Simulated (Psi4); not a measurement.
# OCS (carbonyl sulfide): TPSS/def2-TZVP

What is the vertical ionisation energy of OCS (carbonyl sulfide) at TPSS/def2-TZVP? 

The results are computed with Psi4 1.11.

4 further runs of the same task are left out: 1 that didn't finish, 3 set aside as unsound or not needed.

**What was measured.**

From NIST CCCBDB, for the gas: dipole moment 0.71 D.

The results are compared with them further down.

## 1. Starting point

OCS has 3 atoms, charge 0, and is taken as a singlet. SMILES: `O=C=S`. The shape is that of a PBE0-D4/def2-TZVP optimisation.

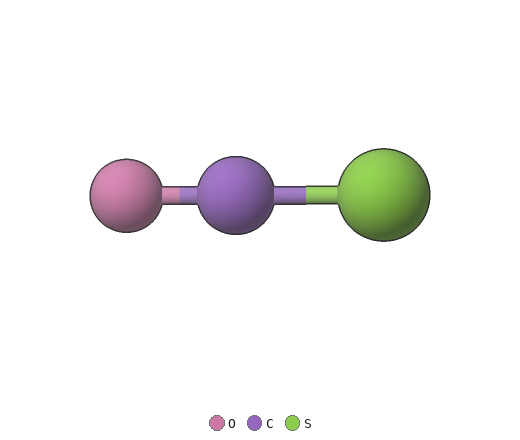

Viewed from a chosen angle; oxygen pink, carbon purple, sulfur green.

## 2. A single-point energy at TPSS/def2-TZVP

Contents of cos.json:

```json
{
 "schema_name": "qcschema_input",
 "schema_version": 1,
 "molecule": {
  "schema_name": "qcschema_molecule",
  "schema_version": 2,
  "symbols": ["O", "C", "S"],
  "geometry": [1.74230859, 1.29334746, 1.10010406, 0.18281211, 0.13568234, 0.11542447, -1.9251018, -1.42902979, -1.21552854],
  "molecular_charge": 0,
  "molecular_multiplicity": 1,
  "fix_symmetry": "c1",
  "fix_com": true,
  "fix_orientation": true
 },
 "driver": "energy",
 "model": {
  "method": "tpss",
  "basis": "def2-TZVP"
 },
 "keywords": {
  "puream": true,
  "e_convergence": 1e-09,
  "d_convergence": 1e-08,
  "scf_type": "pk",
  "dft_radial_points": 99,
  "dft_spherical_points": 590,
  "scf_properties": ["LOWDIN_CHARGES", "MULLIKEN_CHARGES", "DIPOLE"]
 }
}
```

Started as:

```sh
$ psi4 --qcschema cos.json -n 1 --memory 2200MB
```

stdout:

```text
[...]
  Running in c1 symmetry.
[...]
  Nuclear repulsion =   79.654995880865272
[...]
  Multiplicity = 1
[...]
  Nalpha       = 15
  Nbeta        = 15
[...]
    Number of basis functions: 99
[...]
   @RKS iter   1:  -511.41118444740664   -3.90195e-02   7.77258e-03 DIIS/ADIIS
[...]
   @RKS iter  11:  -511.64392744103526   -5.11022e-11   6.49500e-09 DIIS
[...]
    Orbital Energies [Eh]
    ---------------------
    Doubly Occupied:
       1A    -88.387373     2A    -18.967019     3A    -10.133143
       4A     -7.768960     5A     -5.749393     6A     -5.742490
       7A     -5.742490     8A     -1.073109     9A     -0.765103
      10A     -0.501766    11A     -0.435792    12A     -0.435792
      13A     -0.432030    14A     -0.276098    15A     -0.276098
[...]
  @RKS Final Energy:  -511.64392744103526
   => Energetics <=
    Nuclear Repulsion Energy =             79.6549958808652718
    One-Electron Energy =                -862.1354346719845125
    Two-Electron Energy =                 310.5536174440256900
    DFT Exchange-Correlation Energy =     -39.7171060939417302
    Empirical Dispersion Energy =           0.0000000000000000
    VV10 Nonlocal Energy =                  0.0000000000000000
    Total Energy =                       -511.6439274410352596
[...]
 Multipole Moments:
 ------------------------------------------------------------------------------------
     Multipole            Electronic (a.u.)      Nuclear  (a.u.)        Total (a.u.)
 ------------------------------------------------------------------------------------
 L = 1.  Multiply by 2.5417464519 to convert [e a0] to [Debye]
 Dipole X            :         15.5882233          -15.7662874           -0.1780641
 Dipole Y            :         11.5714201          -11.7036029           -0.1321828
 Dipole Z            :          9.8426461           -9.9550773           -0.1124312
 Magnitude           :                                                    0.2486361
[...]
  Mulliken Charges: (a.u.)
   Center  Symbol    Alpha    Beta     Spin     Total
       1     O     4.04337  4.04337  0.00000 -0.08673
       2     C     2.89288  2.89288  0.00000  0.21425
       3     S     8.06376  8.06376  0.00000 -0.12751
   Total alpha = 15.00000, Total beta = 15.00000, Total charge =  0.00000
  Lowdin Charges: (a.u.)
   Center  Symbol    Alpha    Beta     Spin     Total
       1     O     3.87602  3.87602  0.00000  0.24796
       2     C     3.32920  3.32920  0.00000 -0.65839
       3     S     7.79478  7.79478  0.00000  0.41043
[...]
```

The result, in JSON:

```text
{
 "driver": "energy",
 "model": {
  "method": "tpss",
  "basis": "def2-TZVP"
 },
 "success": true,
 "return_result": -511.64392744103526,
 "properties": {
  "calcinfo_nbasis": 99,
  "calcinfo_nmo": 99,
  "calcinfo_nalpha": 15,
  "calcinfo_nbeta": 15,
  "calcinfo_natom": 3,
  "nuclear_repulsion_energy": 79.65499588086527,
  "return_energy": -511.64392744103526,
  "scf_one_electron_energy": -862.1354346719845,
  "scf_two_electron_energy": 310.5536174440257,
  "scf_xc_energy": -39.71710609394173,
  "scf_dipole_moment": [-0.17806407590528295, -0.13218282234958778, -0.11243120207285351],
  "scf_total_energy": -511.64392744103526,
  "scf_iterations": 11
 }
}
```

Run time: 23 s. Hardware: 1 thread of AMD EPYC 7B13 (Zen 3), shared host; peak memory 0.91 GiB.

## 3. The doublet cation: energy and gradient at UTPSS/def2-TZVP

Contents of run.py:

```python
import psi4

psi4.set_memory('2200 MB')
psi4.set_num_threads(1)
psi4.set_output_file('output.dat', False)

molecule = psi4.geometry("""
1 2
O      0.921990     0.684410     0.582150
C      0.096740     0.071800     0.061080
S     -1.018720    -0.756210    -0.643230
symmetry c1
""")

psi4.set_options({
    'reference': 'uks',
    'puream': True,
    'e_convergence': 1e-09,
    'd_convergence': 1e-08,
    'scf_type': 'pk',
    'dft_radial_points': 99,
    'dft_spherical_points': 590,
    'maxiter': 100,
})

e = psi4.gradient("tpss/def2-TZVP")
print('gradient / Eh bohr^-1')
print(e.np.round(6))
```

Started as:

```sh
$ python run.py
```

output.dat:

```text
[...]
  Running in c1 symmetry.
[...]
  Nuclear repulsion =   79.654995893813847
[...]
  Multiplicity = 2
[...]
  Nalpha       = 15
  Nbeta        = 14
[...]
    Number of basis functions: 99
[...]
   @UKS iter   1:  -511.06345870712346    3.08706e-01   6.43569e-03 ADIIS/DIIS
[...]
   @UKS iter  13:  -511.23249426997535   -8.81073e-12   7.75145e-09 DIIS
[...]
   @S^2 Observed:                7.590283222E-01
[...]
    Orbital Energies [Eh]
    ---------------------
    Alpha Occupied:
       1A    -88.744790     2A    -19.286096     3A    -10.430095
       4A     -8.120782     5A     -6.105799     6A     -6.098558
       7A     -6.089686     8A     -1.372010     9A     -1.096607
      10A     -0.793849    11A     -0.738757    12A     -0.735766
      13A     -0.720830    14A     -0.613641    15A     -0.576468
    Alpha Virtual:
      16A     -0.365393    17A     -0.346996    18A     -0.268196
      19A     -0.172992    20A     -0.066808    21A     -0.034549
      22A     -0.028029    23A     -0.026358    24A     -0.024243
      25A      0.017073    26A      0.035465    27A      0.038262
[...]
  @UKS Final Energy:  -511.23249426997535
   => Energetics <=
    Nuclear Repulsion Energy =             79.6549958938138474
    One-Electron Energy =                -852.6055188598070345
    Two-Electron Energy =                 301.1021147385047243
    DFT Exchange-Correlation Energy =     -39.3840860424869206
    Empirical Dispersion Energy =           0.0000000000000000
    VV10 Nonlocal Energy =                  0.0000000000000000
    Total Energy =                       -511.2324942699753478
[...]
 Multipole Moments:
 ------------------------------------------------------------------------------------
     Multipole            Electronic (a.u.)      Nuclear  (a.u.)        Total (a.u.)
 ------------------------------------------------------------------------------------
 L = 1.  Multiply by 2.5417464519 to convert [e a0] to [Debye]
 Dipole X            :          0.0000020            0.0000003            0.0000023
 Dipole Y            :         -0.0000017           -0.0000001           -0.0000018
 Dipole Z            :         -0.6192685           -0.0192484           -0.6385170
 Magnitude           :                                                    0.6385170
[...]
  -Total Gradient:
     Atom            X                  Y                   Z
    ------   -----------------  -----------------  -----------------
       1        0.000000847402    -0.000000388142     0.006265585078
       2       -0.000000683949     0.000000440109    -0.053640301345
       3       -0.000000164300    -0.000000051855     0.047379022779
[...]
```

On the terminal:

```text
gradient / Eh bohr^-1
[[ 1.0000e-06 -0.0000e+00  6.2660e-03]
 [-1.0000e-06  0.0000e+00 -5.3640e-02]
 [-0.0000e+00 -0.0000e+00  4.7379e-02]]
```

Run time: 51 s. Hardware: 1 thread of AMD EPYC 7B13 (Zen 3), shared host; peak memory 0.91 GiB.

## 4. Outcome

At TPSS/def2-TZVP:

| quantity | value |
| --- | --- |
| singlet OCS: total energy | -511.64393 Eh |
| singlet OCS: dipole moment | 0.63 D |
| singlet OCS: HOMO energy | -7.51 eV |
| singlet OCS: LUMO energy | -1.69 eV |
| singlet OCS: HOMO–LUMO gap | 5.83 eV |
| doublet cation: total energy | -511.23249 Eh |
| doublet cation: HOMO energy (highest over α and β) | -15.40 eV |
| doublet cation: LUMO energy (lowest over α and β) | -14.85 eV |
| doublet cation: ⟨S²⟩ | 0.759 |
| doublet cation: largest force on an atom | 2.758 eV/Å |
| vertical ionisation energy (to the doublet cation) | 11.196 eV |

What this shows: Removing an electron at fixed nuclei costs 11.20 eV (1080 kJ/mol). The negative HOMO energy of the first species, 7.51 eV, lies 3.68 eV below that difference. Mulliken charges (singlet OCS) run from -0.13 on S3 to +0.21 on C2; they depend strongly on the basis. At TPSS/def2-TZVP: The measured dipole moment is 0.71 D (NIST CCCBDB); the computed value is 0.08 D (11 %) too low.
